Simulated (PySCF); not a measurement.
## C2H7AlO: property calculation

The run: property calculation of C2H7AlO (AlMe2(OH)). Method and program: PBE/STO-3G, RKS (PySCF 2.14.0).

The geometry comes from this level: GFN2-xTB.

Figures and captions count atoms from 1; PySCF's output counts them from 0.

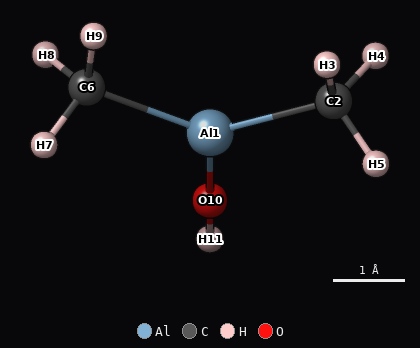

**Figure 1.** The structure (ball-and-stick view, seen at a tilt; atoms are numbered from 1 in the order of the input). Sticks mark near contacts. Bond lengths as drawn: Al–C 2.00 Å, Al–O 1.65 Å, C–H 1.09 Å and H–O 0.95 Å.

## The input (job.py)
```python
import numpy
from pyscf import gto, scf, dft, lo

mol = gto.M(
    atom=[
    ('Al', (-0.186670, -0.324060, 0.121880)),
    ('C', (1.785390, -0.442660, -0.183380)),
    ('H', (2.246580, 0.528400, -0.368860)),
    ('H', (2.021220, -1.078020, -1.041490)),
    ('H', (2.294560, -0.888580, 0.674940)),
    ('C', (-1.266100, 1.337490, -0.144210)),
    ('H', (-1.668600, 1.712210, 0.801210)),
    ('H', (-2.128830, 1.148380, -0.789470)),
    ('H', (-0.694280, 2.151300, -0.594320)),
    ('O', (-0.975270, -1.681790, 0.620720)),
    ('H', (-1.427990, -2.462660, 0.902990)),
],
    max_memory=1860,
    verbose=4,
    basis='sto-3g',
)

mf = dft.RKS(mol)
mf.xc = 'pbe'
mf.conv_tol = 1e-10
mf.grids.level = 4
mf.kernel()
if not mf.converged:
    mf = mf.newton().run(mf.mo_coeff, mf.mo_occ)

energy = mf.e_tot
print(f'total energy: {energy:.8f} hartree')
mf.analyze()
quad = mf.quad_moment()
occ = mf.mo_coeff[:, mf.mo_occ > 0]
iaos = lo.vec_lowdin(lo.iao.iao(mol, occ), mf.get_ovlp())
c = iaos.T @ mf.get_ovlp() @ occ
pop_iao, q_iao = scf.hf.mulliken_pop(lo.iao.reference_mol(mol), (c * mf.mo_occ[mf.mo_occ > 0]) @ c.T, numpy.eye(c.shape[0]), verbose=0)
print('IAO charges', numpy.round(q_iao, 4))
```

Launch command:
```bash
OMP_NUM_THREADS=1 python job.py
```

## The program's output
```
PySCF version 2.14.0

[INPUT] num. atoms = 11
[INPUT] num. electrons = 40
[INPUT] charge = 0
[INPUT] spin (= nelec alpha-beta = 2S) = 0
[INPUT] symmetry False subgroup None
[INPUT] Mole.unit = angstrom
[INPUT] Symbol           X                Y                Z      unit          X                Y                Z       unit  Magmom
[INPUT]  1 Al    -0.186670000000  -0.324060000000   0.121880000000 AA   -0.352755175673  -0.612384647927   0.230319820062 Bohr   0.0
[INPUT]  2 C      1.785390000000  -0.442660000000  -0.183380000000 AA    3.373898125537  -0.836506166300  -0.346537976723 Bohr   0.0
[INPUT]  3 H      2.246580000000   0.528400000000  -0.368860000000 AA    4.245420916925   0.998531284220  -0.697044378307 Bohr   0.0
[INPUT]  4 H      2.021220000000  -1.078020000000  -1.041490000000 AA    3.819552237493  -2.037162556804  -1.968130861473 Bohr   0.0
[INPUT]  5 H      2.294560000000  -0.888580000000   0.674940000000 AA    4.336089976382  -1.679172839766   1.275451750514 Bohr   0.0
[INPUT]  6 C     -1.266100000000   1.337490000000  -0.144210000000 AA   -2.392582246312   2.527489794345  -0.272517404424 Bohr   0.0
[INPUT]  7 H     -1.668600000000   1.712210000000   0.801210000000 AA   -3.153197011449   3.235607967742   1.514067468263 Bohr   0.0
[INPUT]  8 H     -2.128830000000   1.148380000000  -0.789470000000 AA   -4.022905665758   2.170123686928  -1.491882083560 Bohr   0.0
[INPUT]  9 H     -0.694280000000   2.151300000000  -0.594320000000 AA   -1.311999053763   4.065367811777  -1.123102030352 Bohr   0.0
[INPUT] 10 O     -0.975270000000  -1.681790000000   0.620720000000 AA   -1.842993197505  -3.178122499032   1.172990800040 Bohr   0.0
[INPUT] 11 H     -1.427990000000  -2.462660000000   0.902990000000 AA   -2.698510008618  -4.653752937921   1.706403793221 Bohr   0.0

nuclear repulsion = 153.729892385959
number of shells = 21
number of NR pGTOs = 93
number of NR cGTOs = 31
basis = sto-3g
ecp = {}

******** <class 'pyscf.dft.rks.RKS'> ********
method = RKS
initial guess = minao
damping factor = 0
level_shift factor = 0
DIIS = <class 'pyscf.scf.diis.CDIIS'>
diis_start_cycle = 1
diis_space = 8
diis_damp = 0
SCF conv_tol = 1e-10
SCF conv_tol_grad = None
SCF max_cycles = 50
direct_scf = True
direct_scf_tol = 1e-13
XC library pyscf.dft.libxc version 7.0.0
    S. Lehtola, C. Steigemann, M. J.T. Oliveira, and M. A.L. Marques.,  SoftwareX 7, 1–5 (2018)
XC functionals = pbe
    J. P. Perdew, K. Burke, and M. Ernzerhof.,  Phys. Rev. Lett. 77, 3865 (1996)
    J. P. Perdew, K. Burke, and M. Ernzerhof.,  Phys. Rev. Lett. 78, 1396 (1997)
    J. P. Perdew, K. Burke, and M. Ernzerhof.,  Phys. Rev. Lett. 77, 3865 (1996)
    J. P. Perdew, K. Burke, and M. Ernzerhof.,  Phys. Rev. Lett. 78, 1396 (1997)
radial grids:
    Treutler-Ahlrichs [JCP 102, 346 (1995); DOI:10.1063/1.469408] (M4) radial grids

becke partition: Becke, JCP 88, 2547 (1988); DOI:10.1063/1.454033
pruning grids: <function nwchem_prune>
grids dens level: 4
symmetrized grids: False
atomic radii adjust function: <function treutler_atomic_radii_adjust>
small_rho_cutoff = 0
Set gradient conv threshold to 1e-05
Initial guess from minao.
tot grids = 224128
init E= -392.682564626478
  HOMO = -0.323619295276418  LUMO = 0.021572658848955  gap/eV = 9.39315
cycle= 1 E= -392.628512816971  delta_E= 0.0541  |g|= 0.773  |ddm|= 3.83
  HOMO = 0.181491024410543  LUMO = 0.25750669051716  gap/eV = 2.06849
cycle= 2 E= -391.613992041218  delta_E= 1.01  |g|= 1.98  |ddm|= 3.23
  HOMO = -0.0564620215253234  LUMO = 0.197348691371562  gap/eV = 6.90654
cycle= 3 E= -392.802988357982  delta_E= -1.19  |g|= 0.306  |ddm|= 2.54
  HOMO = -0.0411938242110056  LUMO = 0.179952477570956  gap/eV = 6.01770
cycle= 4 E= -392.834907163064  delta_E= -0.0319  |g|= 0.0783  |ddm|= 0.562
  HOMO = -0.0496424665923617  LUMO = 0.170062835444856  gap/eV = 5.97849
cycle= 5 E= -392.83670285985  delta_E= -0.0018  |g|= 0.0172  |ddm|= 0.109
  HOMO = -0.0497026255016862  LUMO = 0.172527577918603  gap/eV = 6.04719
cycle= 6 E= -392.836822006152  delta_E= -0.000119  |g|= 0.00379  |ddm|= 0.0262
  HOMO = -0.0507101023422954  LUMO = 0.172240896552457  gap/eV = 6.06681
cycle= 7 E= -392.836827808114  delta_E= -5.8e-06  |g|= 0.000301  |ddm|= 0.00618
  HOMO = -0.0507319906002888  LUMO = 0.172299126598517  gap/eV = 6.06899
cycle= 8 E= -392.836827844227  delta_E= -3.61e-08  |g|= 3.01e-05  |ddm|= 0.000513
  HOMO = -0.0507386243228094  LUMO = 0.172299259110611  gap/eV = 6.06917
cycle= 9 E= -392.836827844454  delta_E= -2.26e-10  |g|= 2.1e-05  |ddm|= 7.9e-05
  HOMO = -0.0507394141447248  LUMO = 0.172299346767496  gap/eV = 6.06919
cycle= 10 E= -392.836827844599  delta_E= -1.46e-10  |g|= 2.4e-06  |ddm|= 3.44e-05
  HOMO = -0.0507388798116698  LUMO = 0.172299605960994  gap/eV = 6.06919
cycle= 11 E= -392.8368278446  delta_E= -5.68e-13  |g|= 1.96e-07  |ddm|= 4.06e-06
  HOMO = -0.0507387897690478  LUMO = 0.172299631413701  gap/eV = 6.06918
```

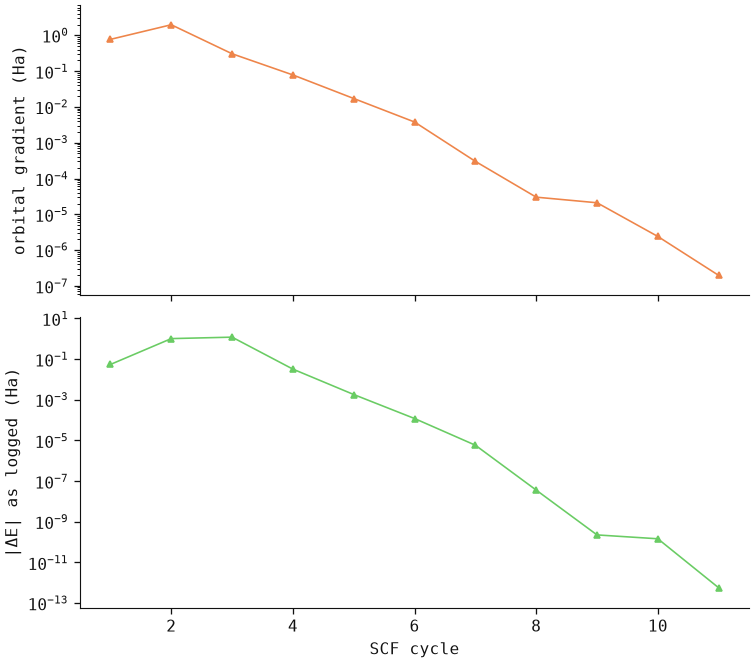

**Figure 2.** Convergence of the self-consistent field: orbital gradient and size of the energy change against the SCF cycle. The residual comes down, with one marked jump up, by a factor of about 2.5, at step 2.

```
Extra cycle  E= -392.8368278446  delta_E= -1.14e-13  |g|= 2.4e-07  |ddm|= 7.37e-07
converged SCF energy = -392.8368278446
total energy: -392.83682784 hartree
**** SCF Summaries ****
Total Energy =                        -392.836827844600180
Nuclear Repulsion Energy =             153.729892385959374
One-electron Energy =                 -850.890747031274600
Two-electron Energy =                  304.324026800715046
Two-electron Coulomb Energy =          344.950647756259912
DFT Exchange-Correlation Energy =      -40.626620955544858
HOMO-LUMO gap [eV] =                     6.069184576095110
**** MO energy ****
MO #1   energy= -54.7453761644176  occ= 2
MO #2   energy= -18.368072741073   occ= 2
MO #3   energy= -9.61491215008288  occ= 2
MO #4   energy= -9.61484351383766  occ= 2
MO #5   energy= -3.7265160686041   occ= 2
MO #6   energy= -2.27583605528308  occ= 2
MO #7   energy= -2.27090611245824  occ= 2
MO #8   energy= -2.26775385205012  occ= 2
MO #9   energy= -0.762903158870518 occ= 2
MO #10  energy= -0.54178179832526  occ= 2
MO #11  energy= -0.535134174065821 occ= 2
MO #12  energy= -0.361589371012365 occ= 2
MO #13  energy= -0.276822596130911 occ= 2
MO #14  energy= -0.275562798649268 occ= 2
MO #15  energy= -0.271104145931349 occ= 2
MO #16  energy= -0.270693794756939 occ= 2
MO #17  energy= -0.200953514891399 occ= 2
MO #18  energy= -0.146510654001912 occ= 2
MO #19  energy= -0.0830987587104492 occ= 2
MO #20  energy= -0.0507387897690478 occ= 2
MO #21  energy= 0.172299631413701  occ= 0
MO #22  energy= 0.19593125468622   occ= 0
MO #23  energy= 0.331687015417973  occ= 0
MO #24  energy= 0.425897282086436  occ= 0
MO #25  energy= 0.441364210953217  occ= 0
MO #26  energy= 0.443430313032204  occ= 0
MO #27  energy= 0.457970740448108  occ= 0
MO #28  energy= 0.483269511949666  occ= 0
MO #29  energy= 0.486085388035147  occ= 0
MO #30  energy= 0.508205243784272  occ= 0
MO #31  energy= 0.574048341051503  occ= 0
 ** Mulliken pop on meta-lowdin orthogonal AOs  **
 ** Mulliken pop  **
pop of  0 Al 1s           2.00000
pop of  0 Al 2s           1.99988
pop of  0 Al 3s           0.97683
pop of  0 Al 2px          1.99668
pop of  0 Al 2py          1.99690
pop of  0 Al 2pz          1.99731
pop of  0 Al 3px          0.56786
pop of  0 Al 3py          0.48724
pop of  0 Al 3pz          0.31182
pop of  1 C 1s            1.99951
pop of  1 C 2s            1.08306
pop of  1 C 2px           1.18842
pop of  1 C 2py           1.03084
pop of  1 C 2pz           1.03189
pop of  2 H 1s            0.96860
pop of  3 H 1s            0.96983
pop of  4 H 1s            0.96989
pop of  5 C 1s            1.99951
pop of  5 C 2s            1.08349
pop of  5 C 2px           1.08083
pop of  5 C 2py           1.13867
pop of  5 C 2pz           1.03091
pop of  6 H 1s            0.96991
pop of  7 H 1s            0.97008
pop of  8 H 1s            0.96878
pop of  9 O 1s            1.99983
pop of  9 O 2s            1.53455
pop of  9 O 2px           1.73406
pop of  9 O 2py           1.37877
pop of  9 O 2pz           1.68676
pop of  10 H 1s           0.84727
 ** Mulliken atomic charges  **
charge of    0Al =      0.66546
charge of    1C =     -0.33373
charge of    2H =      0.03140
charge of    3H =      0.03017
charge of    4H =      0.03011
charge of    5C =     -0.33341
charge of    6H =      0.03009
charge of    7H =      0.02992
charge of    8H =      0.03122
charge of    9O =     -0.33396
charge of   10H =      0.15273
Dipole moment(X, Y, Z, Debye): -0.69710, -1.21310,  0.44202
Traceless quadrupole moment (Debye*A):

IAO charges [ 1.2218 -0.7414  0.1207  0.1181  0.1178 -0.7409  0.1179  0.1176  0.1205
 -0.7057  0.2536]
```

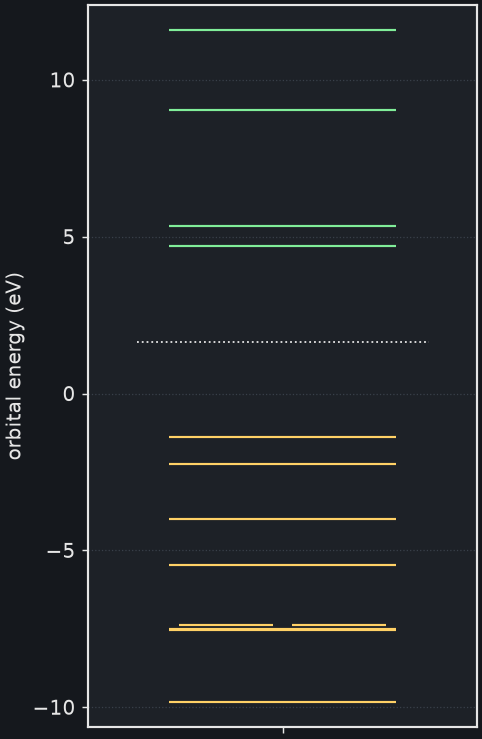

**Figure 3.** Orbital energies near the frontier; the dotted line parts filled from empty levels, and levels within 0.02 eV of each other stand side by side. Highest filled −1.38 eV, lowest empty 4.69 eV, 6.07 eV apart.

## Key numbers

```csv
quantity,value
outcome,converged
total energy,−392.836828 hartree
basis functions,31
HOMO,−1.38 eV
LUMO,4.69 eV
dipole moment,1.47 D
hardware,"1 thread of Arm Neoverse V1, 24 GiB of memory available, shared host"
wall time,6.3 s
peak memory,0.25 GiB
```
